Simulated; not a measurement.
# C$_{3}$H$_{10}$BF: geometry relaxation (part 1 of 2)

C$_{3}$H$_{10}$BF, computed with RKS PBE0-D4/def2-TZVP.

The geometry is a transition state displaced along its imaginary mode. The reaction was set up to form B1–F6 and C2–H5 and to break B1–C2 and H5–F6 (atoms counted from 1 in the order of the input); sticks are drawn by distance alone. Figures and captions count atoms from 1; the log counts them from 0 in places.

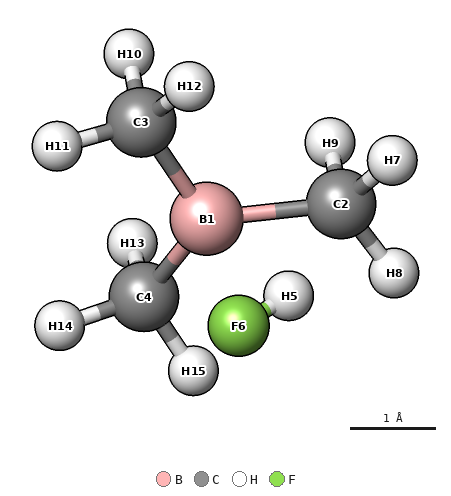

The structure as given in the input (ball-and-stick view, seen at a tilt; atoms are numbered from 1 in the order of the input).

**Input**
```yaml
crystal:
  periodic: [false, false, false]
  atoms:
    - {symbol: B, position_ang: [-0.076656, 0.011872, -0.076672]}
    - {symbol: C, position_ang: [1.047783, -0.167465, 1.049030]}
    - {symbol: C, position_ang: [0.348395, -0.273815, -1.571294]}
    - {symbol: C, position_ang: [-1.583122, -0.101865, 0.385717]}
    - {symbol: H, position_ang: [0.635136, 1.420500, 0.501715]}
    - {symbol: F, position_ang: [0.223990, 1.919092, 0.052162]}
    - {symbol: H, position_ang: [2.112525, 0.033837, 0.830114]}
    - {symbol: H, position_ang: [0.863808, 0.142606, 2.093994]}
    - {symbol: H, position_ang: [0.938663, -1.254498, 1.034286]}
    - {symbol: H, position_ang: [0.309426, -1.364497, -1.678119]}
    - {symbol: H, position_ang: [-0.320407, 0.142056, -2.327481]}
    - {symbol: H, position_ang: [1.370445, 0.035649, -1.807051]}
    - {symbol: H, position_ang: [-1.783469, -1.177995, 0.450526]}
    - {symbol: H, position_ang: [-2.311767, 0.314074, -0.312817]}
    - {symbol: H, position_ang: [-1.774650, 0.320449, 1.376091]}
basis:
  gaussian: {orbitals: def2-TZVP}
hamiltonian: {xc: pbe0, dispersion: d4}
relax: {f_tol: 0.005, max_steps: 200}
```

Run on 8 threads of Arm Neoverse V1, 23 GiB of memory available, shared host.

Command:
```bash
dft run in.yaml --threads 8 --pin off --events-out ev --progress --plain --max-ram 19148MiB
```

**What the program printed**
```
Functional definition: PBE0
  name "PBE0"
  cite "Adamo & Barone, J. Chem. Phys. 110, 6158 (1999) doi:10.1063/1.478522"
  cite "Perdew, Burke & Ernzerhof, Phys. Rev. Lett. 77, 3865 (1996) doi:10.1103/PhysRevLett.77.3865"
  parent pbe
  parameter a = 0.25
  parameter kappa = 0.804
  parameter beta = 0.06672455060314922
  exchange = (1 - a)*pbe_x(kappa = kappa, mu = beta*pi^2/3) + a*exact_x
  correlation = pbe_c(beta = beta)
1305 factors; their error is unknown
mean field evaluation 1: about -6648.2301 eV, gradient 7.8e1 eV
mean field evaluation 2: about -6645.1109 eV, gradient 8.2e1 eV
mean field evaluation 4: about -6661.4061 eV, gradient 2.8e0 eV
mean field evaluation 8: about -6661.4278 eV, gradient 1.7e-1 eV
mean field evaluation 16: about -6661.4202 eV, gradient 3.8e-4 eV
mean field -6661.42015352 eV, -244.8026753691 hartree, gradient 2.6e-5 eV, S^2 0.000000; 0 other end points of the search recorded, 0 dependent functions left out
the calculation of the forces begins
reference -6661.42018554 eV, -244.8026765458 hartree; 21, 21 occupied and 194, 194 virtual orbitals, 1305 factors
relax step   1: F+E_penalty+E_count = -6661.63948037 eV  Δ(F+E_penalty+E_count) = +0.000e0 eV  max|allowed force component| = 1.029e1 eV/Å  Δτ_max = 0.0000 Å  (28 SCF iters, accepted)
these checks for a lower state are left out or cut short: starts, cluster_reference, orbital_swaps, neighbouring_geometries, increment
1305 factors; their error is unknown
mean field -6662.61574756 eV, -244.8466126397 hartree, gradient 7.3e-6 eV, S^2 0.000000; 0 other end points of the search recorded, 0 dependent functions left out
[... from here on the field's lines of each further geometry are left out, up to the last ...]
relax step   2: F+E_penalty+E_count = -6662.83375829 eV  Δ(F+E_penalty+E_count) = -1.194e0 eV  max|allowed force component| = 1.275e0 eV/Å  Δτ_max = 0.1654 Å  (30 SCF iters, accepted)
relax step   3: F+E_penalty+E_count = -6662.94083152 eV  Δ(F+E_penalty+E_count) = -1.071e-1 eV  max|allowed force component| = 6.058e-1 eV/Å  Δτ_max = 0.1010 Å  (30 SCF iters, accepted)
relax step   4: F+E_penalty+E_count = -6663.03692622 eV  Δ(F+E_penalty+E_count) = -9.609e-2 eV  max|allowed force component| = 5.940e-1 eV/Å  Δτ_max = 0.1419 Å  (30 SCF iters, accepted)
relax step   5: F+E_penalty+E_count = -6663.11433634 eV  Δ(F+E_penalty+E_count) = -7.741e-2 eV  max|allowed force component| = 2.054e-1 eV/Å  Δτ_max = 0.1949 Å  (30 SCF iters, accepted)
relax step   6: F+E_penalty+E_count = -6663.13285982 eV  Δ(F+E_penalty+E_count) = -1.852e-2 eV  max|allowed force component| = 5.860e-2 eV/Å  Δτ_max = 0.1937 Å  (29 SCF iters, accepted)
relax step   7: F+E_penalty+E_count = -6663.13517379 eV  Δ(F+E_penalty+E_count) = -2.314e-3 eV  max|allowed force component| = 4.511e-1 eV/Å  Δτ_max = 0.1950 Å  (30 SCF iters, accepted)
relax step   8: F+E_penalty+E_count = -6663.13901155 eV  Δ(F+E_penalty+E_count) = -3.838e-3 eV  max|allowed force component| = 7.164e-2 eV/Å  Δτ_max = 0.0382 Å  (30 SCF iters, accepted)
relax step   9: F+E_penalty+E_count = -6663.14057351 eV  Δ(F+E_penalty+E_count) = -1.562e-3 eV  max|allowed force component| = 7.302e-2 eV/Å  Δτ_max = 0.0608 Å  (29 SCF iters, accepted)
relax step  10: F+E_penalty+E_count = -6663.14061387 eV  Δ(F+E_penalty+E_count) = -4.037e-5 eV  max|allowed force component| = 3.633e-1 eV/Å  Δτ_max = 0.1169 Å  (29 SCF iters, accepted)
relax step  11: F+E_penalty+E_count = -6663.14184736 eV  Δ(F+E_penalty+E_count) = -1.233e-3 eV  max|allowed force component| = 9.751e-2 eV/Å  Δτ_max = 0.0361 Å  (30 SCF iters, accepted)
relax step  12: F+E_penalty+E_count = -6663.14245329 eV  Δ(F+E_penalty+E_count) = -6.059e-4 eV  max|allowed force component| = 1.692e-2 eV/Å  Δτ_max = 0.0258 Å  (31 SCF iters, accepted)
relax step  13: F+E_penalty+E_count = -6663.14252344 eV  Δ(F+E_penalty+E_count) = -7.015e-5 eV  max|allowed force component| = 4.774e-3 eV/Å  Δτ_max = 0.0156 Å  (31 SCF iters, accepted)
relax step  14: F+E_penalty+E_count = -6663.14253981 eV  Δ(F+E_penalty+E_count) = -1.637e-5 eV  max|allowed force component| = 3.584e-3 eV/Å  Δτ_max = 0.0125 Å  (31 SCF iters, accepted)
the calculation of the forces begins
reference -6662.94208334 eV, -244.8586052585 hartree; 21, 21 occupied and 194, 194 virtual orbitals, 1305 factors
relax step  15: F+E_penalty+E_count = -6663.14254425 eV  Δ(F+E_penalty+E_count) = -4.442e-6 eV  max|allowed force component| = 1.607e-3 eV/Å  Δτ_max = 0.0065 Å  (31 SCF iters, accepted)
1305 factors; their error is unknown
mean field evaluation 128: about -6662.9408 eV, gradient 6.5e-1 eV
```

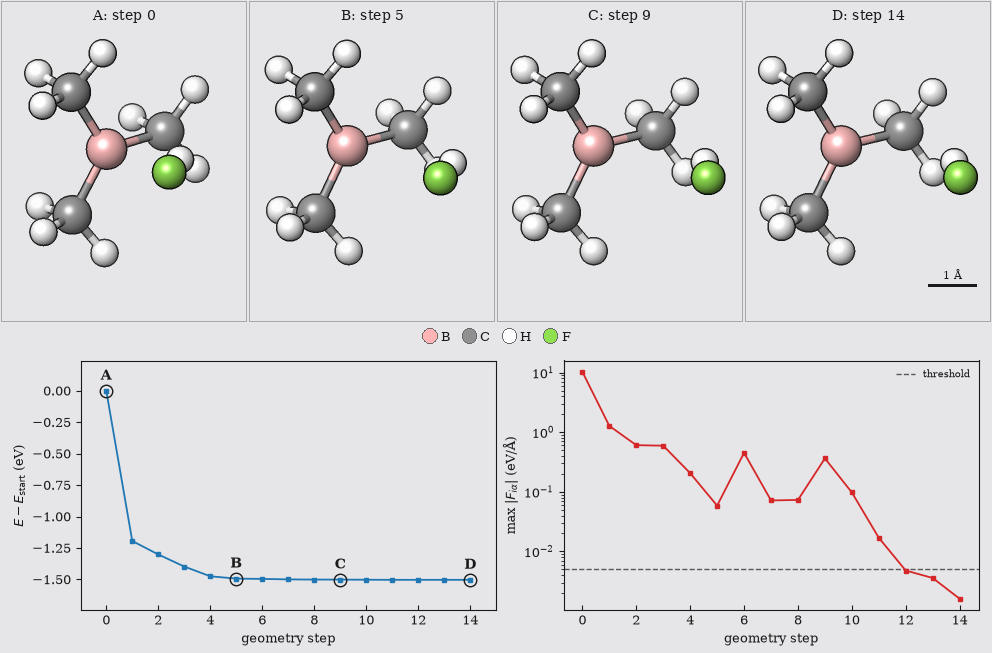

Frames of the relaxation (ball-and-stick view, seen at a tilt) above the curves, on which the letters mark them (the first geometry is step 0 here and step 1 in the log).

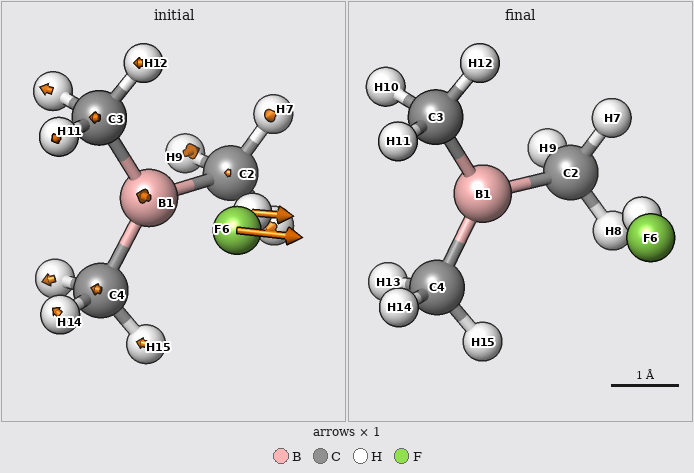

Before (left) and after (right) the relaxation, at one scale (ball-and-stick view, seen at a tilt). The orange arrows give the displacements, at true length. The atom that moves furthest after the best rigid fit is F6 (1.05 Å). By element the largest moves are F 1.05 Å, H 0.66 Å, B 0.27 Å, C 0.18 Å. Among the contacts that change: H5–F6 0.787 → 0.925 Å, B1–C2 1.601 → 1.578 Å, B1–C3 1.580 → 1.567 Å, C2–H7 1.105 → 1.095 Å. Among the angles that change: B1–C2–H9 91.8° → 105.1°, B1–C2–H7 121.1° → 115.4°, H7–C2–H8 107.2° → 110.4°. After 14 geometry steps the energy has fallen by 1.503 eV. Largest force component: 10 eV/Å at the start, 0.0016 eV/Å at the end. (Atoms are counted from 1 in the order of the input.)

```
mean field -6662.94205082 eV, -244.8586040632 hartree, gradient 1.3e-5 eV, S^2 0.000000; 1 other end points of the search recorded, 0 dependent functions left out
the calculation of the forces begins
reference -6662.94208334 eV, -244.8586052585 hartree; 21, 21 occupied and 194, 194 virtual orbitals, 1305 factors
Total energy: -6663.14257678 eV, -244.8659732564 hartree
Atom 0 at    -0.129375    -0.254896    -0.105644 Å, force     0.001027    -0.000133     0.001011 eV/Å
Atom 1 at     0.994494    -0.232117     1.001897 Å, force    -0.000957     0.001362    -0.000588 eV/Å
Atom 2 at     0.269203    -0.438776    -1.609714 Å, force     0.000837    -0.000234    -0.000056 eV/Å
Atom 3 at    -1.636831    -0.269014     0.321343 Å, force    -0.000529     0.000055    -0.000621 eV/Å
Atom 4 at     0.952979     1.926624     0.771915 Å, force    -0.000959     0.001206    -0.001020 eV/Å
Atom 5 at     0.698949     2.755999     0.449328 Å, force     0.000746    -0.001607     0.000910 eV/Å
Atom 6 at     1.973278     0.131186     0.670293 Å, force    -0.000202     0.000179    -0.000137 eV/Å
Atom 7 at     0.711775     0.241011     1.948537 Å, force    -0.000046     0.000136    -0.000225 eV/Å
Atom 8 at     1.164463    -1.288184     1.260013 Å, force     0.000501    -0.001376     0.000371 eV/Å
Atom 9 at     0.239971    -1.518456    -1.820369 Å, force    -0.000605     0.000162    -0.000083 eV/Å
Atom 10 at    -0.440372     0.017616    -2.303956 Å, force    -0.000046     0.000290     0.000111 eV/Å
Atom 11 at     1.278891    -0.103438    -1.856514 Å, force    -0.000055    -0.000079    -0.000142 eV/Å
Atom 12 at    -1.938289    -1.324373     0.400843 Å, force     0.000258     0.000013     0.000237 eV/Å
Atom 13 at    -2.302246     0.174231    -0.423260 Å, force     0.000085    -0.000043     0.000192 eV/Å
Atom 14 at    -1.836791     0.182586     1.295489 Å, force    -0.000054     0.000070     0.000040 eV/Å
Dipole moment:     0.061774    -0.494739     0.104194 e Å
```

**Trajectory as extended XYZ (Å, eV, eV/Å), 15 frames, from step=1 to step=15**
```
15
Properties=species:S:1:pos:R:3:forces:R:3 step=1 energy=-6661.63948
B    -0.0767    0.0119   -0.0767   -0.4125  -0.5549  -0.3579
C     1.0478   -0.1675    1.0490    0.3363  -0.7407   0.3963
C     0.3484   -0.2738   -1.5713    0.0230  -0.1088   0.2407
C    -1.5831   -0.1019    0.3857    0.2329  -0.1265   0.0302
H     0.6351    1.4205    0.5017    7.9761  -8.0571   8.5786
F     0.2240    1.9191    0.0522   -7.7109  10.2938  -8.5141
H     2.1125    0.0338    0.8301   -0.4359  -0.0622  -0.2078
H     0.8638    0.1426    2.0940   -0.2186  -0.0816  -0.4248
H     0.9387   -1.2545    1.0343    0.3380  -0.3863   0.3681
H     0.3094   -1.3645   -1.6781    0.0424  -0.0670  -0.1691
H    -0.3204    0.1421   -2.3275   -0.0806   0.0127   0.0912
H     1.3704    0.0356   -1.8071   -0.0205  -0.0335   0.0186
H    -1.7835   -1.1780    0.4505   -0.1744  -0.0499   0.0499
H    -2.3118    0.3141   -0.3128    0.0885  -0.0016  -0.0834
H    -1.7747    0.3204    1.3761    0.0162  -0.0364  -0.0166
15
Properties=species:S:1:pos:R:3:forces:R:3 step=2 energy=-6662.83376
B    -0.0676    0.0334   -0.0697   -0.3746  -1.2749  -0.2573
C     1.0459   -0.2273    1.0524    0.1214   0.1370   0.1074
C     0.3443   -0.2863   -1.5571    0.0000   0.1838   0.0389
C    -1.5702   -0.1158    0.3826    0.0553   0.1786  -0.0174
H     0.6880    1.5245    0.5446    0.7017  -0.0075   0.6927
F     0.1743    2.0642   -0.0097   -0.4132   0.7579  -0.4742
H     2.0896    0.0056    0.8039   -0.0980  -0.0431  -0.0243
H     0.8350    0.1150    2.0740   -0.0295  -0.0489  -0.0934
H     0.9849   -1.3256    1.0866    0.0802   0.0735   0.0729
H     0.3041   -1.3763   -1.6863   -0.0051   0.0246   0.0140
H    -0.3422    0.1395   -2.2921   -0.0099   0.0042  -0.0141
H     1.3617    0.0239   -1.8090    0.0003  -0.0078  -0.0294
H    -1.7932   -1.1895    0.4457    0.0157   0.0225  -0.0076
H    -2.2771    0.3071   -0.3344   -0.0142   0.0049  -0.0103
H    -1.7774    0.3076    1.3687   -0.0300  -0.0050   0.0020
15
Properties=species:S:1:pos:R:3:forces:R:3 step=3 energy=-6662.94083
B    -0.0754   -0.0644   -0.0687   -0.0448  -0.2305  -0.0238
C     1.0554   -0.2313    1.0623   -0.1708  -0.3228  -0.1400
C     0.3354   -0.2988   -1.5725   -0.0350  -0.0664   0.1066
C    -1.5867   -0.1276    0.3749    0.0998  -0.0791  -0.0303
H     0.7484    1.5708    0.5999   -0.4310   0.6058  -0.4785
F     0.1803    2.0445   -0.0020    0.5265   0.0483   0.5151
H     2.0833    0.0378    0.7929   -0.0386  -0.0266  -0.0464
H     0.8270    0.1475    2.0651   -0.0489  -0.0256  -0.0359
H     1.0564   -1.3305    1.1578    0.1231   0.1217   0.1110
H     0.3037   -1.3824   -1.7552    0.0060   0.0184  -0.0379
H    -0.3611    0.1561   -2.2818    0.0012  -0.0173   0.0426
H     1.3482    0.0315   -1.8185   -0.0171  -0.0120   0.0261
H    -1.8627   -1.1894    0.4459   -0.0361   0.0226   0.0045
H    -2.2659    0.3217   -0.3545    0.0410  -0.0207   0.0026
H    -1.7862    0.3144    1.3548    0.0247  -0.0157  -0.0158
15
Properties=species:S:1:pos:R:3:forces:R:3 step=4 energy=-6663.03693
B    -0.0850   -0.1143   -0.0737    0.1462  -0.2979   0.1705
C     1.0479   -0.2492    1.0564   -0.2259  -0.2898  -0.1973
C     0.3235   -0.3266   -1.5789   -0.0430   0.0503   0.0699
C    -1.5958   -0.1557    0.3656    0.0728   0.0395  -0.0484
H     0.8000    1.6907    0.6399   -0.5525   0.5610  -0.5940
F     0.2366    2.1669    0.0427    0.5803  -0.2136   0.5908
H     2.0649    0.0435    0.7723   -0.0240   0.0079  -0.0356
H     0.8067    0.1535    2.0465   -0.0349   0.0089  -0.0245
H     1.0991   -1.3431    1.2012    0.0491   0.1512   0.0355
H     0.2872   -1.4060   -1.7889   -0.0093   0.0407   0.0127
H    -0.3733    0.1475   -2.2754    0.0098  -0.0317   0.0125
H     1.3368    0.0052   -1.8190   -0.0090  -0.0157   0.0156
H    -1.8989   -1.2114    0.4313    0.0162   0.0390  -0.0130
H    -2.2606    0.3120   -0.3657    0.0104  -0.0319   0.0129
H    -1.7890    0.2869    1.3461    0.0138  -0.0178  -0.0075
```

Time and hardware: the PBE0-D4/def2-TZVP run behind this (15 atoms in its input) took 32 s of wall time on 8 threads of Arm Neoverse V1. The machine was shared with other jobs. The program was a development build.
